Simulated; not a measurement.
## Run report: Ta2Si, single-point calculation

- system: Ta2Si (6 atoms in the cell)
- method: DFT PBE, spin-orbit coupling, plane waves, PAW

The structure derives from a Materials Project entry. It belongs to a series of runs on one base structure; here: bulk with spin-orbit coupling. Figures and captions count atoms from 1; the log counts them from 0 in places.

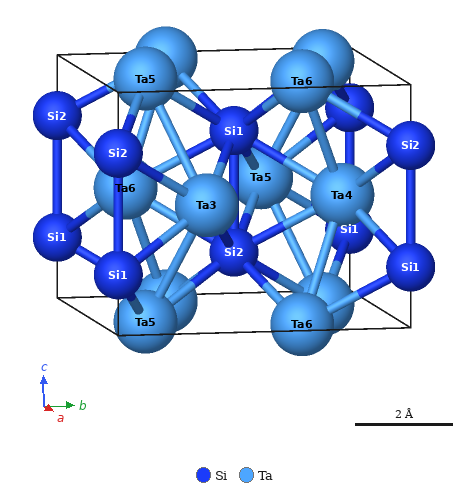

Figure 1. The structure as given in the input (ball-and-stick view of the cell 2 times as large as that of the calculation, set on its symmetry axes, seen slightly off an axis; atoms are numbered from 1 in the order of the input). An atom can appear more than once, as a periodic image. Near neighbours in the periodic cell (some may lie outside the picture): Si has 2 Si at 2.54 Å and 8 Ta at 2.64 Å; Ta has 4 Si at 2.64 Å and 3 Ta at 2.86 to 2.96 Å.

**Summary**

- outcome: converged
- space group (tolerance 0.01 Å): I4/mcm (140)
- electrons treated: 60
- free energy: −41094.3776 eV
- Fermi energy: 17.319 eV
- gap on the k-point mesh: none (metallic)
- net moment of the cell: 0.00 μB
- integrated absolute moment: 0.00 μB
- pressure: −0.12 GPa
- largest force (length of the vector): 0.025 eV/Å
- hardware: 8 threads of Intel Xeon @ 2.50GHz (Skylake/Cascade Lake), 189 GiB of memory available, shared host
- wall time: 42 s (CPU time 5.1 min)
- peak memory: 2.2 GiB

Warnings of the run: the k-point mesh lowers the symmetry that the run can use.

**Input**
```yaml
crystal:
  lattice:
    - [6.1926595341, 0.0, 1.0e-10]
    - [0.0, 6.1926595341, -1.0e-10]
    - [3.096329767, -3.096329767, 2.5412555539]
  atoms:
    - { symbol: Si, position: [0.75, 0.25, 0.5] }
    - { symbol: Si, position: [0.25, 0.75, 0.5] }
    - { symbol: Ta, position: [0.3366840737, 0.8366840737, 0.0] }
    - { symbol: Ta, position: [0.1633159263, 0.3366840737, 0.0] }
    - { symbol: Ta, position: [0.6633159263, 0.1633159263, 0.0] }
    - { symbol: Ta, position: [0.8366840737, 0.6633159263, 0.0] }
basis:
  ecutwfc: 420
kpoints:
  mp_grid: { grid: [6, 6, 14] }
hamiltonian:
  xc: pbe
scf:
  occupations: { method: gaussian, width: 0.1 }
output:
  forces: true
  stress: true
  eigenvalues: true
magnetization:
  noncollinear: true
  spin_orbit: true
```

Launch command:
```bash
dft run input.yaml --threads 8 --pin off --max-ram 15360MiB --backend cpu --events-out ev --progress --plain --runs-dir out
```

**Log**
```
Warning: crystal.symmetry: narrowed to the stabiliser of the k-point mesh — unitary ops 16 → 4, anti-unitary 16 → 4; excluded 24 operations that carry a point of the 6×6×14 mesh (shift [0, 0, 0]) off the mesh (the run samples exactly the mesh kpoints.mp_grid names, as under crystal.symmetry.detect: false, and its converged state has the mesh's symmetry, not the crystal's; ε∞, the Born charges and the force constants of a linear response (`dielectric:` by the response, `phonons.method: dfpt`) are averaged over those of the crystal's operations that the state keeps within a tolerance, where `mesh_tensors`, `unaveraged_element` or `gamma_mean_max_change_ev_ang2` stands beside them; a row that `dielectric.field_direction` solves alone is averaged likewise, with nothing beside; a Γ-centred mesh of equal divisions is mapped onto itself by every operation and keeps the whole group, as does a half-shifted one under kpoints.further_shifts: images)
Engine: dft, x86_64-unknown-linux-gnu
Pseudopotentials: kind: paw_fr
Pseudopotential: Si, paw_fr, valence charge 4, recommended cutoff 420 eV (normal), Si.paw#standard-fr
Pseudopotential: Ta, paw_fr, valence charge 13, recommended cutoff 420 eV (normal), Ta.paw#standard-fr
Functional definition: PBE
  parameter kappa = 0.804
  parameter beta = 0.06672455060314922
  exchange = pbe_x(kappa = kappa, mu = beta*pi^2/3)
  correlation = pbe_c(beta = beta)
non-collinear run that drives no moment, with spin-orbit: no starting moment large enough to seed its density (crystal.atoms[].spin), no starting occupations that ask for one, no magnetisation constraint and no magnetic field, so the semilocal B_xc is pinned to zero
Crystal: 6 atoms, lattice volume = 97.455 Å³
Basis set: ecut = 420 eV, 1945 PW (Γ), exchange–correlation on 90×90×72 points (8 copies of the dense FFT grid, shifted against one another)
Bands: 72, of which v1, the nominal top of the filled ones, is band 60 counted from 1 (59 counted from 0)
Symmetry: 4 space group operations + 4 with time reversal
k-points: 152 of 504
Projection manifold: j_resolved (fully-relativistic pseudo-atomic orbitals)
Non-local potential: Si, projectors of the file, l = 0: 2, l = 1: 4, l = 2: 4
Non-local potential: Ta, projectors of the file, l = 0: 3, l = 1: 4, l = 2: 4, l = 3: 2
PAW form: soft (Blöchl's): semilocal exchange-correlation on the pseudo side does not see the compensation charge
PAW one-centre angular grid: Si, 110 points (default); XC on 64 Gauss nodes
PAW one-centre angular grid: Ta, 590 points (default); XC on 64 Gauss nodes
Initial density: superposition of atomic densities (chi_scale 0.1, normalization cell, long waves kept (reshape's long-wave potential 0.00 eV rms))
Initial wavefunctions: pseudopotential atomic-orbital guess
Functional: x = pbe(κ = 0.804, μ = 0.2195149727645171), c = pbe(β = 0.06672455060314922)
SCF iter   1: F=—  HF=-41094.940943 eV  |F-HF|=—  |Δ(HF+E_count)|=         —  Δρ=4.23e-2  dr2=1.80e0  dr2_m=0.00e0 (ungated)  ethr=3.10e-3  |M|=0.00e0 ∫|m|=0.00e0 μB  |m|>n=0.0e0 m-floor=0.0e0 τ_xc=0.0e0  β_m=0.30  ⟨swp⟩=6.0  Hψ=27169  notcnv=0
preconditioner: auto → Kerker (q_TF=auto, 2.516 Å⁻¹)  [metal: Δε(μ)=0.007 eV  Ē_g=5.692 eV  σ=0.100 eV  W_gap=0.04  n_scr=18 (ndim 8)  ℏωp=19.9 eV  f_vac=0.000  D(μ)=2.55/eV (n_scr^D=16)]
spin=Noncollinear: Kerker preconditioning applied to the charge; magnetization (m_x, m_y, m_z) channels mix plain (no charge-response kernel on spin).
SCF iter   2: F=—  HF=-41094.643335 eV  |F-HF|=—  |Δ(HF+E_count)|=   2.98e-1  Δρ=3.18e-2  dr2=9.51e-1  dr2_m=0.00e0 (ungated)  ethr=2.99e-3  |M|=0.00e0 ∫|m|=0.00e0 μB  |m|>n=0.0e0 m-floor=0.0e0 τ_xc=0.0e0  β_m=0.65  ⟨swp⟩=1.2  Hψ=6432  notcnv=0
SCF iter   3: F=—  HF=-41094.383068 eV  |F-HF|=—  |Δ(HF+E_count)|=   2.60e-1  Δρ=4.64e-3  dr2=2.50e-2  dr2_m=0.00e0 (ungated)  ethr=1.58e-3  |M|=0.00e0 ∫|m|=0.00e0 μB  |m|>n=0.0e0 m-floor=0.0e0 τ_xc=0.0e0  β_m=0.82  ⟨swp⟩=4.0  Hψ=10195  notcnv=0  defer=768
SCF iter   4: F=—  HF=-41094.377553 eV  |F-HF|=—  |Δ(HF+E_count)|=   5.52e-3  Δρ=5.35e-4  dr2=2.58e-4  dr2_m=0.00e0 (ungated)  ethr=4.16e-5  |M|=0.00e0 ∫|m|=0.00e0 μB  |m|>n=0.0e0 m-floor=0.0e0 τ_xc=0.0e0  β_m=0.88  ⟨swp⟩=2.0  Hψ=7537  notcnv=0  defer=760
SCF iter   5: F=—  HF=-41094.377488 eV  |F-HF|=—  |Δ(HF+E_count)|=   6.57e-5  Δρ=1.09e-4  dr2=8.54e-6  dr2_m=0.00e0 (ungated)  ethr=4.29e-7  |M|=0.00e0 ∫|m|=0.00e0 μB  |m|>n=0.0e0 m-floor=0.0e0 τ_xc=0.0e0  β_m=0.94  ⟨swp⟩=2.0  Hψ=7597  notcnv=0  defer=754
SCF iter   6: F=—  HF=-41094.377599 eV  |F-HF|=—  |Δ(HF+E_count)|=   1.11e-4  Δρ=2.62e-5  dr2=1.38e-6  dr2_m=0.00e0 (ungated)  ethr=1.42e-8  |M|=0.00e0 ∫|m|=0.00e0 μB  |m|>n=0.0e0 m-floor=0.0e0 τ_xc=0.0e0  β_m=0.94  ⟨swp⟩=2.0  Hψ=7450  notcnv=0  defer=754
SCF iter   7: F=—  HF=-41094.377599 eV  |F-HF|=—  |Δ(HF+E_count)|=   1.43e-7  Δρ=1.04e-5  dr2=2.29e-7  dr2_m=0.00e0 (ungated)  ethr=2.30e-9  |M|=0.00e0 ∫|m|=0.00e0 μB  |m|>n=0.0e0 m-floor=0.0e0 τ_xc=0.0e0  β_m=0.94  ⟨swp⟩=2.0  Hψ=6919  notcnv=0  defer=754
SCF iter   8: F=-41094.377599 eV  HF=-41094.377599 eV  |F-HF|=1.33e-8  |Δ(HF+E_count)|=   2.86e-8  Δρ=3.12e-6  dr2=1.73e-8  dr2_m=0.00e0 (ungated)  ethr=1.67e-10  |M|=0.00e0 ∫|m|=0.00e0 μB  |m|>n=0.0e0 m-floor=0.0e0 τ_xc=0.0e0  ⟨swp⟩=11.3  Hψ=21625  notcnv=0
SCF 1 converged in 8 iterations: F = -41094.377599 eV  dr2 = 1.73e-8
  greatest PAW one-centre occupation: 0.999 electrons in one spin orbital (limit 2), on the Ta atom at site 5 (counted from 0), in its partial waves of l = 0
SCF converged after 8 iterations
Magnetization: |M| = 0.0000 μB,  M = (+0.0000, +0.0000, +0.0000) μB
Absolute magnetization: 0.0000 μB (∫|m|)
  site 0: m = (+0.0000, +0.0000, +0.0000) μB, |m| = 0.0000 μB  (R = 1.05 Å)
  site 1: m = (+0.0000, +0.0000, +0.0000) μB, |m| = 0.0000 μB  (R = 1.05 Å)
  site 2: m = (+0.0000, +0.0000, +0.0000) μB, |m| = 0.0000 μB  (R = 1.09 Å)
  site 3: m = (+0.0000, +0.0000, +0.0000) μB, |m| = 0.0000 μB  (R = 1.09 Å)
  site 4: m = (+0.0000, +0.0000, +0.0000) μB, |m| = 0.0000 μB  (R = 1.09 Å)
  site 5: m = (+0.0000, +0.0000, +0.0000) μB, |m| = 0.0000 μB  (R = 1.09 Å)
Free energy (F): -41094.377599 eV
Harris-Foulkes:  -41094.377599 eV  (|F-HF|=1.33e-8)
Internal energy: -41094.364934 eV  (E = F + TS)
E sigma→0 (E₀):  -41094.371266 eV
Entropy (-TS):   -0.012664 eV (-2.111 meV/atom)
Fermi energy:    17.319395 eV
--- Per-component energies (eV) ---
  E_band       = -442.083538
  E_kinetic    = 1550.089915
  E_local      = -2516.622218  (includes V_loc(G=0)·N_el)
  E_nonlocal   = 94.955499
  E_hartree    = 900.152395
  E_xc         = -987.332551
  E_vxc        = -914.703353  (∫ρ·V_xc dr)
  E_paw        = -34690.266862  (= ΣΔE_a)
  E_vpaw       = -456.109261  (= ΣTr[D̂ρ^β])
  E_aug_tail   = 0.000565  (compensation charges beyond the density's cutoff)
  E_ewald      = -5445.341677
  E_smearing   = -0.012664  (= −TS)
  E_closure    = -0.000000  (closes the sum)
  Σ components = -41094.377599   (vs F -41094.377599, Δ=0.00e0)
--- Forces (eV/Å), atoms counted from 1 ---
  atom   1  Si    -0.00162635    -0.00162635    -0.00000000
  atom   2  Si     0.00162635     0.00162635     0.00000000
  atom   3  Ta     0.01418363     0.01418363     0.00000000
  atom   4  Ta    -0.01770784     0.01770784     0.00457578
  atom   5  Ta    -0.01418363    -0.01418363    -0.00000000
  atom   6  Ta     0.01770784    -0.01770784    -0.00457578
  max |Σ_I F_I| component: 3.47e-18 eV/Å
--- Stress (GPa, compression-positive) ---
       -0.193222       0.008769      -0.029236
        0.008769      -0.193222       0.029236
       -0.029236       0.029236       0.038152
  P = ⅓ Tr σ = -0.1161 GPa (-1.161 kbar)
--- Band table (eV; the first three rows and the last of 152) ---
  k-point 0: bands = ["-50.3303", "-50.3303", "-50.2942", "-50.2942", "-50.2548", "-50.2548", "-50.2540", "-50.2540", "-23.2955", "-23.2955", "-23.2923", "-23.2923", "-23.2100", "-23.2100", "-23.0709", "-23.0709", "-14.7653", "-14.7653", "-14.7173", "-14.7173", "-14.6816", "-14.6816", "-14.6667", "-14.6667", "-14.6107", "-14.6107", "-14.5813", "-14.5813", "-14.1784", "-14.1784", "-14.1158", "-14.1158", "5.3531", "5.3531", "9.8993", "9.8993", "12.3199", "12.3199", "12.6340", "12.6340", "12.9926", "12.9926", "13.1541", "13.1541", "14.5977", "14.5977", "14.6985", "14.6985", "14.8193", "14.8193", "14.9862", "14.9862", "14.9988", "14.9988", "15.3471", "15.3471", "17.4647", "17.4647", "17.4901", "17.4901", "18.3068", "18.3068", "18.6253", "18.6253", "18.7789", "18.7789", "18.8650", "18.8650", "18.9493", "18.9493", "19.1002", "19.1002"]
  k-point 1: bands = ["-50.3277", "-50.3277", "-50.2935", "-50.2935", "-50.2565", "-50.2565", "-50.2556", "-50.2556", "-23.2912", "-23.2912", "-23.2879", "-23.2879", "-23.2112", "-23.2112", "-23.0790", "-23.0790", "-14.7659", "-14.7659", "-14.7547", "-14.7547", "-14.6835", "-14.6835", "-14.6332", "-14.6332", "-14.6118", "-14.6118", "-14.5432", "-14.5432", "-14.1819", "-14.1819", "-14.1439", "-14.1439", "5.4874", "5.4874", "9.6091", "9.6091", "12.6806", "12.6806", "12.8265", "12.8265", "12.8321", "12.8321", "12.9693", "12.9693", "14.3066", "14.3066", "14.7049", "14.7049", "14.8462", "14.8462", "14.8789", "14.8789", "15.0386", "15.0386", "15.8516", "15.8516", "17.1886", "17.1886", "17.2416", "17.2416", "18.1765", "18.1765", "18.6442", "18.6442", "18.8044", "18.8044", "18.8927", "18.8927", "19.0566", "19.0566", "19.4483", "19.4483"]
  k-point 2: bands = ["-50.3205", "-50.3205", "-50.2915", "-50.2915", "-50.2611", "-50.2611", "-50.2602", "-50.2602", "-23.2792", "-23.2792", "-23.2753", "-23.2753", "-23.2146", "-23.2146", "-23.1018", "-23.1018", "-14.7852", "-14.7852", "-14.7782", "-14.7782", "-14.6887", "-14.6887", "-14.6203", "-14.6203", "-14.5362", "-14.5362", "-14.5016", "-14.5016", "-14.2180", "-14.2180", "-14.1927", "-14.1927", "5.8817", "5.8817", "9.0418", "9.0418", "12.4380", "12.4380", "12.4943", "12.4943", "13.1835", "13.1835", "13.7210", "13.7210", "13.8331", "13.8331", "14.5669", "14.5669", "14.9657", "14.9657", "15.1046", "15.1046", "15.1904", "15.1904", "16.3139", "16.3139", "16.5741", "16.5741", "16.7527", "16.7527", "17.9652", "17.9652", "18.3665", "18.3665", "18.6385", "18.6385", "19.1913", "19.1913", "19.4651", "19.4651", "20.0545", "20.0545"]
  k-point 151: bands = ["-50.3150", "-50.3150", "-50.2873", "-50.2873", "-50.2762", "-50.2762", "-50.2548", "-50.2548", "-23.2941", "-23.2941", "-23.2449", "-23.2449", "-23.2019", "-23.2019", "-23.1309", "-23.1309", "-14.7703", "-14.7703", "-14.7489", "-14.7489", "-14.6733", "-14.6733", "-14.6229", "-14.6229", "-14.5780", "-14.5780", "-14.4208", "-14.4208", "-14.3548", "-14.3548", "-14.1627", "-14.1627", "6.4595", "6.4595", "10.1049", "10.1049", "10.5878", "10.5878", "11.3100", "11.3100", "13.6571", "13.6571", "13.7285", "13.7285", "13.9027", "13.9027", "14.0240", "14.0240", "14.6141", "14.6141", "15.1835", "15.1835", "15.4046", "15.4046", "15.8588", "15.8588", "17.0805", "17.0805", "17.2170", "17.2170", "17.5613", "17.5613", "18.0698", "18.0698", "18.7312", "18.7312", "19.1220", "19.1220", "20.4223", "20.4223", "20.8757", "20.8757"]
```
